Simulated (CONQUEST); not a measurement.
# Os: 7 runs along one coordinate

System: Os (4 atoms in the cell).
Method: Kohn-Sham DFT of a periodic cell, LDA, PseudoDojo NC LDA, no spin polarisation (CONQUEST 1.3).

The 7 runs differ only in the geometry, by an even scaling of the cell at fixed fractional positions. The structure derives from an entry of the Crystallography Open Database.

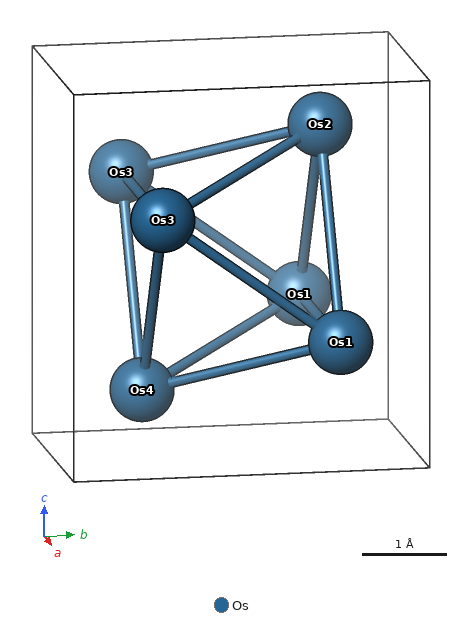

Figure 1. The structure of run 4 (ball-and-stick view of the cell of the calculation, seen slightly off an axis; atoms are numbered from 1 in the order of the input).

**Input of run 4**
```
IO.Title Os
IO.Coordinates coords.dat
IO.FractionalAtomicCoords T
IO.Iprint 2
IO.Iprint_init 1
General.NumberOfSpecies 1
General.PseudopotentialType hamann
AtomMove.TypeOfRun static
AtomMove.FullStress T
Grid.PointsAlongX 32
Grid.PointsAlongY 48
Grid.PointsAlongZ 48
DM.SolutionMethod diagon
Diag.MPMesh T
Diag.GammaCentred T
Diag.MPMeshX 6
Diag.MPMeshY 4
Diag.MPMeshZ 4
Diag.kT 0.00183747
minE.SCTolerance 1e-6
SC.MaxIters 100
IO.AtomChargeOutput T
%block ChemicalSpeciesLabel
1 190.200 Os
%endblock
```

Command:
```bash
Conquest
```

Lattice vectors (Å) and fractional positions of run 4:
```
   2.734100    0.000000    0.000000
   0.000000    4.319700    0.000000
   0.000000    0.000000    4.735600
Os  0.000000  0.750000  0.333333
Os  0.500000  0.750000  0.833333
Os  0.000000  0.250000  0.666667
Os  0.500000  0.250000  0.166667
```

Run 3 has the same physical settings and fractional positions; its lattice vectors (Å) are:
```
   2.715750    0.000000    0.000000
   0.000000    4.290708    0.000000
   0.000000    0.000000    4.703817
```

**Results, with one run withheld**

| run | volume per atom (Å³) | free energy per atom, from the lowest run given (meV) | pressure (GPa) |
| --- | --- | --- | --- |
| 1 | 13.143 | 65.54 | 29.55 |
| 2 | 13.423 | 24.43 | 17.68 |
| 3 | 13.703 | ? | ? |
| 4 | 13.982 | 0.00 | −2.64 |
| 5 | 14.262 | 11.87 | −10.81 |
| 6 | 14.542 | 37.60 | −18.55 |
| 7 | 14.821 | 75.70 | −25.06 |

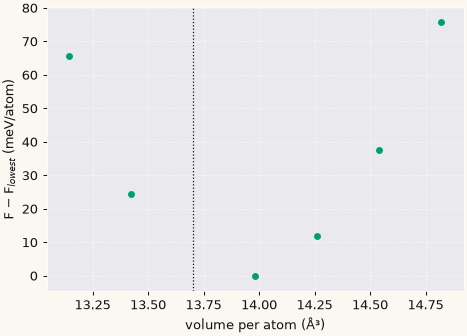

Figure 2. Free energy per atom of the runs given; the dotted line marks run 3.

Fit the runs given and predict run 3.

A cubic polynomial in V^(−2/3) (the Birch–Murnaghan form), fitted to the 6 runs given, misses them by at most 0.13 meV per atom. With x = V^(−2/3) − 0.17209 Å⁻², it reads F = 0.35099 − 2593 x + 1.4836e+06 x² + 4.2695e+06 x³ (meV per atom). At run 3 it gives 3.41 meV per atom, and the run itself gives 3.50. The slope of the fit gives a pressure −dF/dV of 6.85 GPa there, and the run prints 6.79 GPa. The two needn't agree exactly: the fit is approximate, and the printed stress is taken on a finite basis. The fit has its minimum at 13.902 Å³ per atom, where V d²F/dV² gives 458 GPa. Cell shape and fractional positions are held, so this is the stiffness under even scaling; the relaxed bulk modulus wasn't computed.

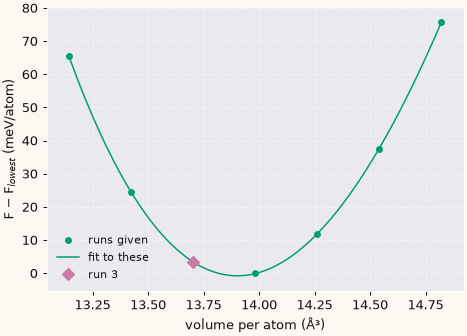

Figure 3. The fit and the withheld run.

**Some lines of the output (run 3)**
```
[...]
          DFT Total Energy                 :      -405.033940604049690 Ha
          Free Energy (E-TS)               :      -405.051219395653220 Ha
          DFT Total Energy                 :      -405.049724950415452 Ha
          Free Energy (E-TS)               :      -405.050746507678127 Ha
          DFT Total Energy                 :      -405.049997858715415 Ha
          Free Energy (E-TS)               :      -405.050729136243547 Ha
          DFT Total Energy                 :      -405.050002674350083 Ha
          Free Energy (E-TS)               :      -405.050728902830770 Ha
          DFT Total Energy                 :      -405.050002951429292 Ha
          Free Energy (E-TS)               :      -405.050729027746684 Ha
          DFT Total Energy                 :      -405.050003356400680 Ha
      | Free Energy as E-TS      =      -405.050729027746684 Ha
      |* DFT total energy        =      -405.050003356400680 Ha
    force: Average pressure:      6.78711391 GPa
```

Notes: Spin–orbit coupling is left out, which matters for Os. With a small basis of atomic orbitals these values can differ much from converged plane-wave results.

Timing: 7 timed runs behind this (LDA equation of state) took 53 to 63 s of wall time each (median 56 s), on one thread of Intel Xeon 6975P-C (Granite Rapids). The hosts were shared, so the times are rough.
